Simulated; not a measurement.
## Field-gradient calculation of LiGaSi$_{2}$O$_{6}$

System: LiGaSi$_{2}$O$_{6}$ (C2/c, 20 atoms in the cell).
Method: DFT, PBE, plane waves, PAW, no spin polarisation.

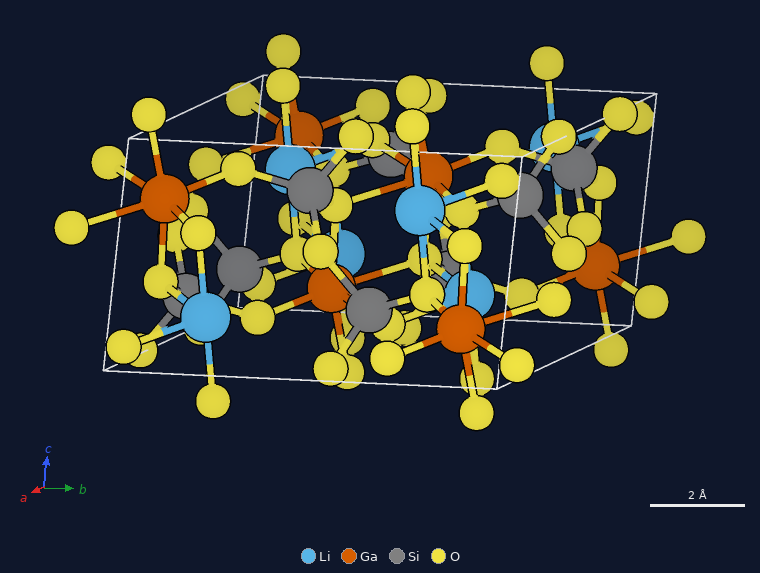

**Figure 1.** The structure (ball-and-stick view of the cell 2 times as large as that of the calculation, set on its symmetry axes, seen slightly off an axis; bonded neighbours outside the cell are drawn too).

Input file:
```yaml
crystal:
  lattice:
    - [4.8005, -4.4195, 0.0]
    - [4.8005, 4.4195, 0.0]
    - [-1.8037821278, 0.0, 4.7735708893]
  atoms:
    - { symbol: Li, position: [0.7560918729, 0.2439081271, 0.25] }
    - { symbol: Li, position: [0.2439081271, 0.7560918729, 0.75] }
    - { symbol: Ga, position: [0.1076557222, 0.8923442778, 0.25] }
    - { symbol: Ga, position: [0.8923442778, 0.1076557222, 0.75] }
    - { symbol: Si, position: [0.2103252846, 0.392267229, 0.2543746341] }
    - { symbol: Si, position: [0.607732771, 0.7896747154, 0.2456253659] }
    - { symbol: Si, position: [0.7896747154, 0.607732771, 0.7456253659] }
    - { symbol: Si, position: [0.392267229, 0.2103252846, 0.7543746341] }
    - { symbol: O, position: [0.0348375913, 0.1993849748, 0.141587503] }
    - { symbol: O, position: [0.8006150252, 0.9651624087, 0.358412497] }
    - { symbol: O, position: [0.9651624087, 0.8006150252, 0.858412497] }
    - { symbol: O, position: [0.1993849748, 0.0348375913, 0.641587503] }
    - { symbol: O, position: [0.115025232, 0.6268851056, 0.3528856779] }
    - { symbol: O, position: [0.3731148944, 0.884974768, 0.1471143221] }
    - { symbol: O, position: [0.884974768, 0.3731148944, 0.6471143221] }
    - { symbol: O, position: [0.6268851056, 0.115025232, 0.8528856779] }
    - { symbol: O, position: [0.3315796403, 0.3888635837, 0.012765521] }
    - { symbol: O, position: [0.6111364163, 0.6684203597, 0.487234479] }
    - { symbol: O, position: [0.6684203597, 0.6111364163, 0.987234479] }
    - { symbol: O, position: [0.3888635837, 0.3315796403, 0.512765521] }
kpoints:
  mp_grid: { grid: [4, 4, 5] }
scf:
  occupations: { method: fermi_dirac, width: 0.02 }
  mixing: { algorithm: broyden, beta: 0.5, ndim: 4, preconditioner: resta }
hamiltonian:
  xc: pbe
  pseudopotentials: { kind: paw }
output:
  forces: true
  stress: true
  populations: true
  efg:
    quadrupole_moments_barn: { Li: -0.0401, Ga: 0.107, O: -0.02558 }
    contact_densities: true
basis:
  xc_grid: 4
```

Hardware: 1 thread of Intel Xeon (Sapphire Rapids), 192 GiB of memory available, shared host.

Command:
```bash
dft run input.yaml --threads 1 --pin off --max-ram 3072MiB --backend cpu --events-out ev --progress --plain --runs-dir out
```

Log:
```
Engine: dft, x86_64-unknown-linux-gnu
Pseudopotentials: kind: paw
Pseudopotential: Li, paw, valence charge 3, recommended cutoff 420 eV (normal), Li.paw
Pseudopotential: Ga, paw, valence charge 13, recommended cutoff 420 eV (normal), Ga.paw
Pseudopotential: Si, paw, valence charge 4, recommended cutoff 420 eV (normal), Si.paw
Pseudopotential: O, paw, valence charge 6, recommended cutoff 420 eV (normal), O.paw
Functional definition: PBE
  parameter kappa = 0.804
  parameter beta = 0.06672455060314922
  exchange = pbe_x(kappa = kappa, mu = beta*pi^2/3)
  correlation = pbe_c(beta = beta)
Crystal: 20 atoms, lattice volume = 202.550 Å³
Basis set: ecut = 420 eV, 3935 PW (Γ), exchange–correlation on 180×180×144 points (64 copies of the dense FFT grid, shifted against one another)
Bands: 80, of which v1, the nominal top of the filled ones, is band 60 counted from 1 (59 counted from 0)
Symmetry: 4 space group operations
Space group: C2/c (ITA 15), of the structure as read, at distance tolerance 5.9e-5 Å
k-points: 27 of 80
Non-local potential: Li, projectors of the file, l = 0: 3, l = 1: 2, l = 2: 1
Non-local potential: Ga, projectors of the file, l = 0: 2, l = 1: 2, l = 2: 3, l = 3: 1
Non-local potential: Si, projectors of the file, l = 0: 2, l = 1: 2, l = 2: 2
Non-local potential: O, projectors of the file, l = 0: 2, l = 1: 2, l = 2: 1
PAW form: soft (Blöchl's): semilocal exchange-correlation on the pseudo side does not see the compensation charge
PAW one-centre angular grid: Li, 110 points (default); XC on 64 Gauss nodes
PAW one-centre angular grid: Ga, 590 points (default); XC on 64 Gauss nodes
PAW one-centre angular grid: Si, 110 points (default); XC on 64 Gauss nodes
PAW one-centre angular grid: O, 110 points (default); XC on 64 Gauss nodes
Initial density: superposition of atomic densities (neutral atoms: chi_scale 0, normalization atom), corrected by the library's trained network
Initial wavefunctions: pseudopotential atomic-orbital guess
Functional: x = pbe(κ = 0.804, μ = 0.2195149727645171), c = pbe(β = 0.06672455060314922)
SCF iter   1: F=—  HF=-17347.055389 eV  |F-HF|=—  |Δ(HF+E_count)|=         —  Δρ=1.58e-3  dr2=3.64e-3  ethr=1.77e-3  ⟨swp⟩=6.0  Hψ=9508  notcnv=0  defer=104
preconditioner: resta → Resta (q_TF=auto, 2.500 Å⁻¹)  ε∞=3.6, the Penn estimate 3.5850417549187172  [insulator: Δε(μ)=4.508 eV  Ē_g=17.478 eV  σ=0.020 eV  W_gap=1.00  ℏωp=28.1 eV]
SCF iter   2: F=—  HF=-17347.057474 eV  |F-HF|=—  |Δ(HF+E_count)|=   2.08e-3  Δρ=9.71e-4  dr2=1.53e-3  ethr=3.03e-6  ⟨swp⟩=2.0  Hψ=3580  notcnv=0  defer=362  κ⁻¹=1.0e0(r=1)
SCF iter   3: F=—  HF=-17347.057904 eV  |F-HF|=—  |Δ(HF+E_count)|=   4.30e-4  Δρ=4.67e-4  dr2=4.22e-4  ethr=1.27e-6  ⟨swp⟩=2.3  Hψ=2746  notcnv=0  defer=362  κ⁻¹=2.8e-1(r=2)
SCF iter   4: F=—  HF=-17347.058074 eV  |F-HF|=—  |Δ(HF+E_count)|=   1.71e-4  Δρ=1.48e-4  dr2=4.00e-5  ethr=3.52e-7  ⟨swp⟩=2.0  Hψ=2745  notcnv=0  defer=362  κ⁻¹=2.6e-2(r=3)
SCF iter   5: F=—  HF=-17347.058100 eV  |F-HF|=—  |Δ(HF+E_count)|=   2.54e-5  Δρ=6.57e-5  dr2=7.54e-6  ethr=3.33e-8  ⟨swp⟩=2.0  Hψ=2689  notcnv=0  defer=362  κ⁻¹=2.8e-3(r=4)
SCF iter   6: F=—  HF=-17347.058104 eV  |F-HF|=—  |Δ(HF+E_count)|=   4.49e-6  Δρ=2.30e-5  dr2=7.79e-7  ethr=6.28e-9  ⟨swp⟩=2.0  Hψ=2527  notcnv=0  defer=362  κ⁻¹=1.3e-3(r=4)
SCF iter   7: F=—  HF=-17347.058105 eV  |F-HF|=—  |Δ(HF+E_count)|=   9.96e-7  Δρ=9.35e-6  dr2=1.23e-7  ethr=6.49e-10  ⟨swp⟩=2.4  Hψ=3189  notcnv=0  defer=362  κ⁻¹=3.8e-4(r=4)
SCF iter   8: F=-17347.058105 eV  HF=-17347.058105 eV  |F-HF|=3.99e-8  |Δ(HF+E_count)|=   1.64e-7  Δρ=4.09e-6  dr2=2.58e-8  ethr=8.33e-11  ⟨swp⟩=12.0  Hψ=10200  notcnv=0
SCF 1 converged in 8 iterations: F = -17347.058105 eV  dr2 = 2.58e-8
  greatest PAW one-centre occupation: 1.000 electrons in one spin orbital (limit 2), on the Li atom at site 1 (counted from 0), in its partial waves of l = 0
```

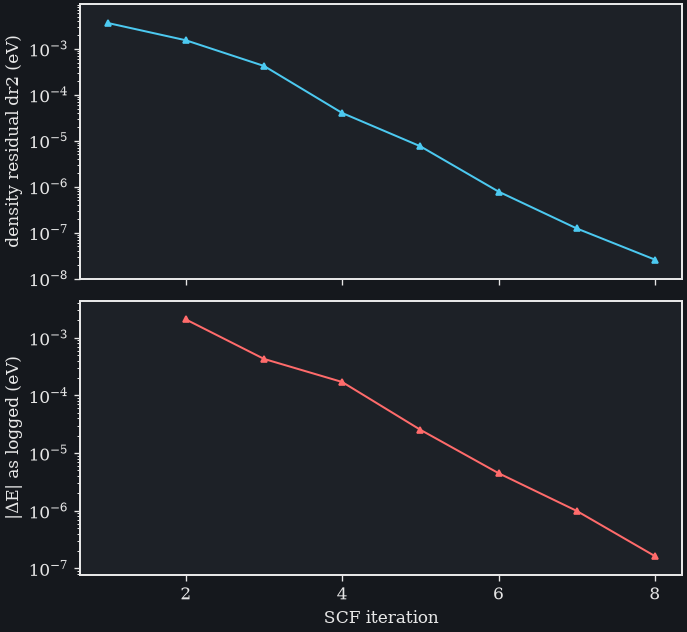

**Figure 2.** Convergence of the self-consistent field: density residual dr2 and size of the energy change against the SCF iteration. The residual falls at every step.

```
SCF converged after 8 iterations
Stability not checked: this state was not tested for a lower state beside it, because the mixer in use, unlike msr1, does not test its closes by its own steps (another_mixer; see scf.mixing.algorithm and scf.lower_state_search)
Free energy (F): -17347.058105 eV
Harris-Foulkes:  -17347.058105 eV  (|F-HF|=3.99e-8)
Internal energy: -17347.058105 eV  (E = F + TS)
E sigma→0 (E₀):  -17347.058105 eV
Fermi energy:    7.687712 eV
--- Per-component energies (eV) ---
  E_band       = -394.339835
  E_kinetic    = 2597.473748
  E_local      = -9533.599644  (includes V_loc(G=0)·N_el)
  E_nonlocal   = 1476.634397
  E_hartree    = 3936.356322
  E_xc         = -1273.322654
  E_vxc        = -1471.966189  (∫ρ·V_xc dr)
  E_paw        = -7999.824961  (= ΣΔE_a)
  E_vpaw       = -1335.626864  (= ΣTr[D̂ρ^β])
  E_aug_tail   = 0.030727  (compensation charges beyond the density's cutoff)
  E_ewald      = -6550.806040
  E_smearing   = -0.000000  (= −TS)
  E_closure    = -0.000000  (closes the sum)
  Σ components = -17347.058105   (vs F -17347.058105, Δ=0.00e0)
--- Forces (eV/Å), atoms counted from 1 ---
  atom   1  Li     0.00000000     0.00387417     0.00000000
  atom   2  Li     0.00000000    -0.00387417     0.00000000
  atom   3  Ga     0.00000000    -0.00292280     0.00000000
  atom   4  Ga     0.00000000     0.00292280     0.00000000
  atom   5  Si    -0.00481263     0.00215639     0.00138775
  atom   6  Si     0.00481263     0.00215639    -0.00138775
  atom   7  Si     0.00481263    -0.00215639    -0.00138775
  atom   8  Si    -0.00481263    -0.00215639     0.00138775
  atom   9  O      0.00605658     0.00037558     0.00418600
  atom  10  O     -0.00605658     0.00037558    -0.00418600
  atom  11  O     -0.00605658    -0.00037558    -0.00418600
  atom  12  O      0.00605658    -0.00037558     0.00418600
  atom  13  O      0.00218769     0.00077428     0.00172606
  atom  14  O     -0.00218769     0.00077428    -0.00172606
  atom  15  O     -0.00218769    -0.00077428    -0.00172606
  atom  16  O      0.00218769    -0.00077428     0.00172606
  atom  17  O      0.00451825    -0.00146207    -0.00051552
  atom  18  O     -0.00451825    -0.00146207     0.00051552
  atom  19  O     -0.00451825     0.00146207     0.00051552
  atom  20  O      0.00451825     0.00146207    -0.00051552
  max |Σ_I F_I| component: 2.60e-18 eV/Å
--- Stress (GPa, compression-positive) ---
        3.767364       0.000000       0.001449
        0.000000       3.310620       0.000000
        0.001448       0.000000      10.991912
  P = ⅓ Tr σ = 6.0233 GPa (60.233 kbar)
--- PAW observables at the nuclei: V_zz in 10²¹ V/m², potentials from the cell's mean, atoms counted from 1 ---
  atom   1  Li V_zz =    -0.240703   η = 0.2507   by run symmetry: allowed   C_q = +0.2334 MHz
            electrostatic potential = -170.864362 V   contact ρ = 94.517625 e/Å³
  atom   2  Li V_zz =    -0.240703   η = 0.2507   by run symmetry: allowed   C_q = +0.2334 MHz
            electrostatic potential = -170.864362 V   contact ρ = 94.517625 e/Å³
  atom   3  Ga V_zz =    -5.303935   η = 0.4582   by run symmetry: allowed   C_q = -13.7226 MHz
            electrostatic potential = -4130.172424 V   contact ρ = 187379.090878 e/Å³
  atom   4  Ga V_zz =    -5.303935   η = 0.4582   by run symmetry: allowed   C_q = -13.7226 MHz
            electrostatic potential = -4130.172424 V   contact ρ = 187379.090878 e/Å³
  atom   5  Si V_zz =    -2.224424   η = 0.3185   by run symmetry: allowed
            electrostatic potential = -1358.245707 V   contact ρ = 12802.342294 e/Å³
  atom   6  Si V_zz =    -2.224424   η = 0.3185   by run symmetry: allowed
            electrostatic potential = -1358.245707 V   contact ρ = 12802.342294 e/Å³
  atom   7  Si V_zz =    -2.224424   η = 0.3185   by run symmetry: allowed
            electrostatic potential = -1358.245707 V   contact ρ = 12802.342294 e/Å³
  atom   8  Si V_zz =    -2.224424   η = 0.3185   by run symmetry: allowed
            electrostatic potential = -1358.245707 V   contact ρ = 12802.342294 e/Å³
  atom   9  O  V_zz =    -6.401376   η = 0.6942   by run symmetry: allowed   C_q = +3.9594 MHz
            electrostatic potential = -622.083316 V   contact ρ = 2155.536674 e/Å³
  atom  10  O  V_zz =    -6.401376   η = 0.6942   by run symmetry: allowed   C_q = +3.9594 MHz
            electrostatic potential = -622.083316 V   contact ρ = 2155.536674 e/Å³
  atom  11  O  V_zz =    -6.401376   η = 0.6942   by run symmetry: allowed   C_q = +3.9594 MHz
            electrostatic potential = -622.083316 V   contact ρ = 2155.536674 e/Å³
  atom  12  O  V_zz =    -6.401376   η = 0.6942   by run symmetry: allowed   C_q = +3.9594 MHz
            electrostatic potential = -622.083316 V   contact ρ = 2155.536674 e/Å³
  atom  13  O  V_zz =    +7.964871   η = 0.3008   by run symmetry: allowed   C_q = -4.9264 MHz
            electrostatic potential = -622.755229 V   contact ρ = 2155.134297 e/Å³
  atom  14  O  V_zz =    +7.964871   η = 0.3008   by run symmetry: allowed   C_q = -4.9264 MHz
            electrostatic potential = -622.755229 V   contact ρ = 2155.134297 e/Å³
  atom  15  O  V_zz =    +7.964871   η = 0.3008   by run symmetry: allowed   C_q = -4.9264 MHz
            electrostatic potential = -622.755229 V   contact ρ = 2155.134297 e/Å³
  atom  16  O  V_zz =    +7.964871   η = 0.3008   by run symmetry: allowed   C_q = -4.9264 MHz
            electrostatic potential = -622.755229 V   contact ρ = 2155.134297 e/Å³
  atom  17  O  V_zz =    +8.177574   η = 0.3407   by run symmetry: allowed   C_q = -5.0580 MHz
            electrostatic potential = -622.299080 V   contact ρ = 2154.286264 e/Å³
  atom  18  O  V_zz =    +8.177574   η = 0.3407   by run symmetry: allowed   C_q = -5.0580 MHz
            electrostatic potential = -622.299080 V   contact ρ = 2154.286264 e/Å³
  atom  19  O  V_zz =    +8.177574   η = 0.3407   by run symmetry: allowed   C_q = -5.0580 MHz
            electrostatic potential = -622.299080 V   contact ρ = 2154.286264 e/Å³
  atom  20  O  V_zz =    +8.177574   η = 0.3407   by run symmetry: allowed   C_q = -5.0580 MHz
            electrostatic potential = -622.299080 V   contact ρ = 2154.286264 e/Å³
--- Band table (eV; the first three rows and the last of 27) ---
  k-point 0: bands = ["-36.9390", "-36.9389", "-13.9583", "-13.4352", "-12.3932", "-12.1707", "-12.0940", "-12.0632", "-12.0167", "-11.7147", "-11.5573", "-11.4651", "-11.2920", "-11.2655", "-7.0666", "-7.0297", "-7.0233", "-6.9815", "-6.9562", "-6.9562", "-6.9526", "-6.9488", "-6.8995", "-6.8024", "-2.4420", "-2.4217", "-1.7028", "-0.6919", "0.1376", "0.1615", "0.4634", "0.6315", "1.0957", "1.0978", "1.3106", "1.6127", "1.8919", "2.1147", "2.3659", "2.5828", "3.0509", "3.1121", "3.1528", "3.3227", "3.6540", "3.6774", "3.7113", "3.9160", "4.0531", "4.1984", "4.2663", "4.5814", "4.5998", "4.6549", "4.6694", "4.9632", "4.9891", "5.0547", "5.1473", "5.2771", "9.9404", "12.5333", "13.6243", "14.1537", "14.3155", "14.8195", "14.8923", "15.1461", "15.1545", "15.3593", "15.4303", "15.4971", "15.8965", "16.0691", "16.5149", "16.6911", "16.9348", "17.2773", "17.4347", "17.4613"]
  k-point 1: bands = ["-36.9390", "-36.9389", "-13.8367", "-13.3622", "-12.4678", "-12.4363", "-12.3204", "-11.9568", "-11.8660", "-11.7328", "-11.5095", "-11.4267", "-11.3113", "-11.2691", "-7.0662", "-7.0301", "-7.0105", "-7.0034", "-6.9666", "-6.9624", "-6.9461", "-6.9363", "-6.8780", "-6.8045", "-2.3794", "-2.1066", "-1.7001", "-0.6574", "-0.3080", "0.2380", "0.4757", "0.6809", "0.9053", "1.3739", "1.4506", "1.8789", "1.9142", "2.0101", "2.3539", "2.3964", "2.8775", "2.9840", "3.2320", "3.4458", "3.5545", "3.7145", "3.7753", "3.8128", "4.1129", "4.1607", "4.1607", "4.4196", "4.4944", "4.7393", "4.7871", "4.9200", "4.9646", "5.0321", "5.1237", "5.1598", "10.3824", "12.3600", "13.4268", "14.4394", "14.5282", "14.6522", "14.8633", "15.0472", "15.1195", "15.3517", "15.4363", "16.0292", "16.0552", "16.4475", "16.6542", "16.6923", "16.8260", "17.0590", "17.2332", "17.5239"]
  k-point 2: bands = ["-36.9389", "-36.9389", "-13.4929", "-13.1475", "-12.9949", "-12.8168", "-12.1395", "-11.9530", "-11.8560", "-11.7870", "-11.4030", "-11.3669", "-11.3377", "-11.3096", "-7.0536", "-7.0359", "-7.0150", "-7.0059", "-6.9765", "-6.9729", "-6.9380", "-6.9315", "-6.8434", "-6.8187", "-2.1028", "-1.8188", "-1.4650", "-0.7984", "-0.3990", "-0.0357", "0.3523", "0.4973", "1.2614", "1.4167", "1.5333", "1.7868", "2.1003", "2.2232", "2.2812", "2.5649", "2.6965", "2.8968", "3.0079", "3.1155", "3.5017", "3.6041", "3.8191", "3.8446", "3.9674", "4.1450", "4.2368", "4.4340", "4.5089", "4.6295", "4.8351", "4.8489", "4.9316", "4.9850", "5.0924", "5.1674", "11.1991", "11.8628", "13.4824", "13.9947", "14.6832", "14.7312", "15.1318", "15.2505", "15.4949", "15.5272", "15.6653", "16.1432", "16.2554", "16.2604", "16.7031", "16.7347", "16.8929", "17.0603", "17.3766", "17.4150"]
  k-point 26: bands = ["-36.9389", "-36.9389", "-13.3254", "-13.2517", "-12.9662", "-12.8331", "-12.2037", "-11.9545", "-11.8488", "-11.7626", "-11.5434", "-11.4773", "-11.2783", "-11.2581", "-7.0409", "-7.0297", "-7.0176", "-7.0022", "-6.9885", "-6.9839", "-6.9421", "-6.9367", "-6.7546", "-6.7043", "-1.8648", "-1.7272", "-1.1951", "-0.8040", "-0.3692", "-0.2201", "0.0927", "0.1629", "1.1017", "1.3639", "1.4887", "1.5667", "1.7667", "1.8974", "2.5618", "2.5842", "2.6462", "2.8322", "3.0126", "3.2209", "3.5883", "3.7937", "4.0744", "4.1404", "4.1636", "4.3407", "4.3911", "4.4070", "4.5039", "4.5270", "4.6752", "4.8050", "4.8742", "4.8917", "5.0925", "5.1349", "11.9866", "12.0098", "13.3024", "13.5004", "13.9222", "13.9373", "14.8341", "14.8664", "15.2745", "15.6372", "15.8631", "16.2268", "16.4623", "16.8115", "17.0595", "17.1182", "17.3516", "17.5429", "17.6749", "17.7135"]
--- Löwdin populations: 20 sites ---
  site symbol       q [e]
     0     Li      2.1776
     1     Li      2.1776
     2     Ga     12.0035
     3     Ga     12.0035
     4     Si      2.2901
     5     Si      2.2901
     6     Si      2.2901
     7     Si      2.2901
     8      O      6.7534
     9      O      6.7534
    10      O      6.7534
    11      O      6.7534
    12      O      6.8107
    13      O      6.8107
    14      O      6.8107
    15      O      6.8107
    16      O      6.7830
    17      O      6.7830
    18      O      6.7830
    19      O      6.7830
  spilling = 0.009073 (of n_electrons = 120.000000)
```

File populations.tsv:
```
# site	symbol	l	j	q
# orbitals = lowdin
# n_electrons = 120.000000
# spilling = 0.009073
0	Li	0_1S	-	1.959169
0	Li	0_2S	-	0.218402
1	Li	0_1S	-	1.959169
1	Li	0_2S	-	0.218402
2	Ga	0_4S	-	0.723637
2	Ga	1_4P	-	1.288230
2	Ga	2_3D	-	9.991585
3	Ga	0_4S	-	0.723637
3	Ga	1_4P	-	1.288230
3	Ga	2_3D	-	9.991585
4	Si	0_3S	-	0.707157
4	Si	1_3P	-	1.582948
5	Si	0_3S	-	0.707157
5	Si	1_3P	-	1.582948
6	Si	0_3S	-	0.707157
6	Si	1_3P	-	1.582948
7	Si	0_3S	-	0.707157
7	Si	1_3P	-	1.582948
8	O	0_2S	-	1.652527
8	O	1_2P	-	5.100898
9	O	0_2S	-	1.652527
9	O	1_2P	-	5.100898
10	O	0_2S	-	1.652527
10	O	1_2P	-	5.100898
11	O	0_2S	-	1.652527
11	O	1_2P	-	5.100898
12	O	0_2S	-	1.650527
12	O	1_2P	-	5.160201
13	O	0_2S	-	1.650527
13	O	1_2P	-	5.160201
14	O	0_2S	-	1.650527
14	O	1_2P	-	5.160201
15	O	0_2S	-	1.650527
15	O	1_2P	-	5.160201
16	O	0_2S	-	1.612347
16	O	1_2P	-	5.170688
17	O	0_2S	-	1.612347
17	O	1_2P	-	5.170688
18	O	0_2S	-	1.612347
18	O	1_2P	-	5.170688
19	O	0_2S	-	1.612347
19	O	1_2P	-	5.170688
```

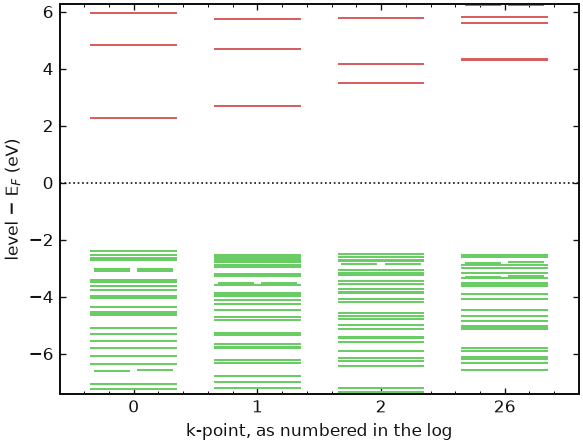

**Figure 3.** Kohn–Sham levels near the Fermi level (dotted) at the few k-points that the log prints; levels within 0.02 eV of each other stand side by side. Among these points the highest filled and lowest empty levels are 4.66 eV apart; the gap on the full mesh, 4.53 eV, has an edge at a point that isn't printed.

Results in brief:

| quantity | value |
| --- | --- |
| outcome | converged |
| space group (tolerance 0.01 Å) | C2/c (15) |
| electrons treated | 120 |
| free energy | −17347.0581 eV |
| Fermi energy | 7.688 eV |
| gap on the k-point mesh | 4.53 eV |
| pressure | 6.02 GPa |
| field gradient V_zz (10²¹ V/m²) | Li −0.24, Li −0.24, Ga −5.30, Ga −5.30, Si −2.22, Si −2.22, Si −2.22, Si −2.22 (the first 8 of 20 sites) |
| largest force (length of the vector) | 0.007 eV/Å |
| wall time | 42 s |
| peak memory | 0.88 GiB |

Remarks:

Settings chosen away from the usual ones: scf.mixing.algorithm = "broyden", scf.mixing.beta = 0.5, scf.mixing.ndim = 4, scf.mixing.preconditioner = "resta", basis.xc_grid = 4. The source structure is a doubtful database entry.
